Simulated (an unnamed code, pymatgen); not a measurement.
# The cell of NiS by four functionals, against the measured one

NiS in the hexagonal space group P6₃/mmc; a = 3.439 Å and c = 5.351 Å, as measured (doi:10.1103/PhysRevB.2.2859). The cell and the atoms were relaxed at zero pressure with four functionals in the unnamed code.

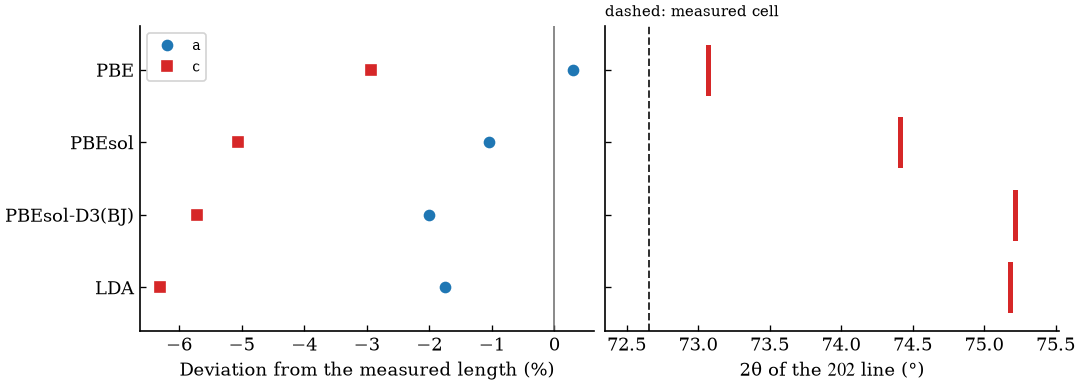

The volume deviates by −9.5 % with LDA, the smallest cell, to −2.3 % with PBE, the largest. LDA, PBEsol and PBE follow in their usual order: LDA binds most strongly, PBE least. The dispersion correction in PBEsol-D3(BJ) makes the cell's volume 2.6 % smaller than with PBEsol alone. Measured against experiment, every functional gives a smaller c/a, by 3.2 % or more. That can be an error that they share or lie with the measured cell, its temperature for one. In a powder pattern that matters: with Cu Kα radiation (1.5418 Å) the (202) line stands at 72.66° for the measured cell and between 73.07° and 75.22° for the computed ones. The computed cells leave out thermal expansion and zero-point motion, which usually make a real cell slightly larger; it was measured at 300 K.

| functional | a (Å) | c (Å) | volume (%) |
| --- | --- | --- | --- |
| measured | 3.439 | 5.351 |  |
| LDA | 3.379 | 5.014 | −9.5 |
| PBEsol-D3(BJ) | 3.370 | 5.045 | −9.5 |
| PBEsol | 3.404 | 5.081 | −7.0 |
| PBE | 3.450 | 5.195 | −2.3 |

Run times and hardware (NiS), all on 4 threads of Arm Neoverse V1, shared host:

| program | run | level | atoms | k-mesh | cutoff | wall time |
| --- | --- | --- | --- | --- | --- | --- |
| pymatgen | X-ray powder pattern | – | – | – | – | 1.6 s |
| unnamed code | cell relaxation | PBEsol, spin-polarised | 4 | 9×9×5 | 420 eV | 12 s |
| unnamed code | cell relaxation | PBE, spin-polarised | 4 | 9×9×5 | 420 eV | 9.8 s |
| unnamed code | cell relaxation | LDA, spin-polarised | 4 | 9×9×5 | 420 eV | 11 s |
| unnamed code | cell relaxation | PBEsol-D3(BJ), spin-polarised | 4 | 9×9×5 | 420 eV | 15 s |
